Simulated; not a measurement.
## BeTe: B_T against temperature, fitted and tested on a withheld row

The database entry behind the starting cell differs from later determinations by our own check (an axis about 1.5 % short against later determinations), so it need not match the best structure at ambient conditions.

System: BeTe, 1 Be and 1 Te in the cell, space group F-43m. Cell as run: a = 3.946, b = 3.946, c = 3.946 Å, angles 60.0, 60.0, 60.0°, 2 atoms. From the study “How BeTe (F-43m) expands on warming”.

Method: DFT PBE+D3(BJ), scalar-relativistic, plane waves, PAW. Settings shared by all rows: cutoff 487.2 eV, 8×8×8 k-mesh, fixed occupations, 4×4×4 q-mesh. The program's warnings: phonon interpolation lacks quadrupole term and thermal expansion settings.

Quasi-harmonic; a, b, c are the run's own cell vectors.

Computed values, one withheld:

```tsv
temperature (K)	B_T (GPa)
0	60.69
50	60.66
100	60.55
150	60.35
200	60.07
250	59.75
298.15	59.42
300	59.41
350	?
400	58.67
450	58.29
500	57.91
550	57.52
600	57.13
650	56.73
700	56.34
750	55.94
800	55.54
```

Fit the rows given and predict the B_T at temperature = 350 K.

**Law.** Once most modes are excited, both the growth of the volume and the vibrations' own part of the curvature go almost in proportion to T, so B_T is close to a straight line. Only rows from 300 K up are used. In symbols, B_T = c0 + c1 τ, τ = T/100 K, with B_T in GPa.

**Fit.** Least squares on 10 rows: the means are 5.7 for τ and 57.348 for the value; the sums about the means are Sxx = 23.1 and Sxy = -17.936. So c1 = Sxy/Sxx = -0.77645 and c0 = 57.348 − c1 × 5.7 = 61.7738.

```tsv
temperature (K)	τ	computed	fit	computed − fit
300	3	59.41	59.444	-0.034
400	4	58.67	58.668	0.002
450	4.5	58.29	58.280	0.010
500	5	57.91	57.892	0.018
550	5.5	57.52	57.503	0.017
600	6	57.13	57.115	0.015
650	6.5	56.73	56.727	0.003
700	7	56.34	56.339	0.001
750	7.5	55.94	55.950	-0.010
800	8	55.54	55.562	-0.022
```

The modulus falls by 0.776 GPa for each 100 K, 1.3 % of its value at 300 K.

**Prediction.** At temperature = 350 K, τ = 3.5, so the law predicts 59.056 GPa. The computed value is 59.04 GPa, 0.016 below the prediction (under 0.1 % of it). The row lies between fitted rows, so this is an interpolation. The miss is about equal to the rms residual of the fit, 0.017.

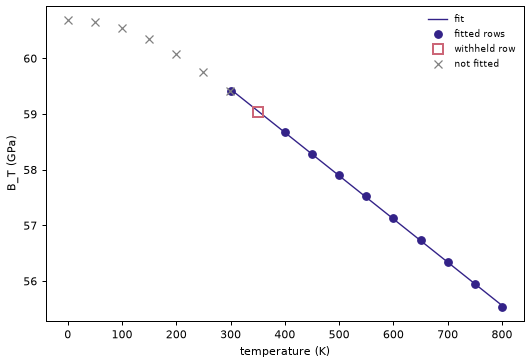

The rows, the fitted law and the withheld row.

Measured cost: 6.1 min on 4 threads of Arm Neoverse V2, shared host (DFPT phonons and thermal expansion, PBE+D3(BJ), BeTe, 2 atoms, k-mesh 8×8×8, cutoff 487.2 eV, q-mesh 4×4×4).

[Logs are printed without paths, hosts, clocks, repeated set-up lines and the standing remarks that a program may print on its own settings, such as how far it seeks lower states.]

[Hosts, paths, dates, database ids (printed as entryN), source tags and the programs' standing remarks are cut or masked in the printed files.]

[A step with changed settings may run another functional than the one named; its input shows which.]

[Pressures of single members of a volume series are the stress at the run's cutoff; with an incomplete basis they can lie off −dE/dV of the same runs, and they are not shown converged.]
